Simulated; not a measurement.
System: PbSe (Clausthalite), space group Fm-3m.

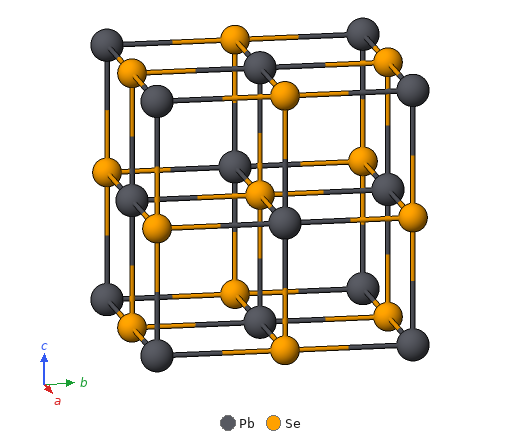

The structure (lead dark grey, selenium orange). Some periodic images of atoms are drawn too.

```
Pb Se
1.0
     0.00000    3.08901    3.08901
     3.08901    0.00000    3.08901
     3.08901    3.08901    0.00000
Pb Se
1 1
Cartesian
  0.0000 0.0000 0.0000
  3.0890 3.0890 3.0890
```

Computed with an electronic-structure code: DFT r2SCAN, scalar-relativistic, plane waves, PAW. Run with cutoff 500 eV, 6×6×6 k-mesh, fixed occupations, third order supercell 3×3×3, pair cutoff 4.519 Å, distances inside cutoff 2, atoms in the supercell 54, q-mesh of the transport sums 17×17×17, isotopes natural, dipole term asked on, 6×6×6 q-mesh. The conductivities include the coherence part between close branches; the shares for grains, isotopes, branches and paths are of the relaxation-time populations alone. Cubic couplings among atoms farther apart than the pair cutoff are dropped, and neither the cutoff nor the q-mesh was shown to be converged here.

Question: What does the calculation give for the C_V, S against temperature?

At high temperature every mode holds k_B, so the heat capacity tends to 3R = 24.94 J/(mol K) a mole of atoms; it reaches 24.91 at 1000 K. The C_V, S is 24.6 J/mol-atom/K at 300 K (C_V); 52.1 J/mol-atom/K at 300 K (S).

Table of C_V, S by temperature; values in J/mol-atom/K:

```
temperature (K)   C_V     S
              0     0     0
             50  16.5  12.4
            100  22.1  26.0
            150  23.6  35.3
            200  24.2  42.2
            250  24.4  47.6
            300  24.6  52.1
            350  24.7  55.9
            400  24.7  59.2
            450  24.8  62.1
            500  24.8  64.7
            550  24.8  67.1
            600  24.9  69.3
            650  24.9  71.3
            700  24.9  73.1
            750  24.9  74.8
            800  24.9  76.4
            850  24.9  77.9
            900  24.9  79.4
            950  24.9  80.7
           1000  24.9  82.0
```

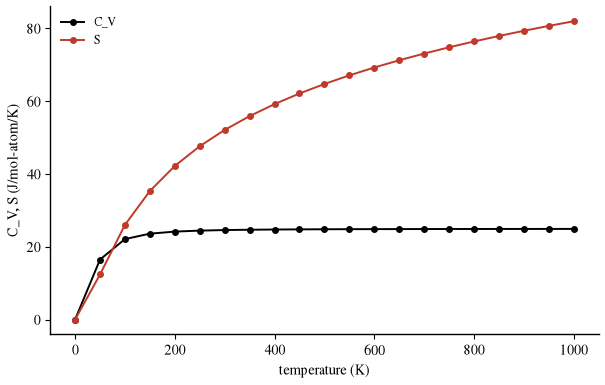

C_V, S, plotted against temperature.

Measured cost of this study's runs, whether or not they are used above (r2SCAN, PbSe, cutoff 500 eV), all on 1 × NVIDIA GB200 with 18 threads of Arm Neoverse V2, shared host:

| run | atoms | k-mesh | q-mesh | third-order supercell | dense mesh | wall time |
| --- | --- | --- | --- | --- | --- | --- |
| SCF | 2 | 6×6×6 | – | – | – | 1.4 s |
| cell relaxation | 2 | 10×10×10 | – | – | – | 3.1 s |
| cell relaxation | 2 | 12×12×12 | – | – | – | 3.1 s |
| finite-displacement phonons and thermal conductivity | 2 in the unit cell | 6×6×6 | 6×6×6 | 3×3×3 | 17×17×17 | 2.7 min |

[Logs are printed without paths, hosts, clocks, repeated set-up lines and the standing remarks that a program may print on its own settings, such as how far it seeks lower states.]

[Hosts, paths, dates, database ids (printed as entryN), source tags and the programs' standing remarks are cut or masked in the printed files.]

[A step with changed settings may run another functional than the one named; its input shows which.]
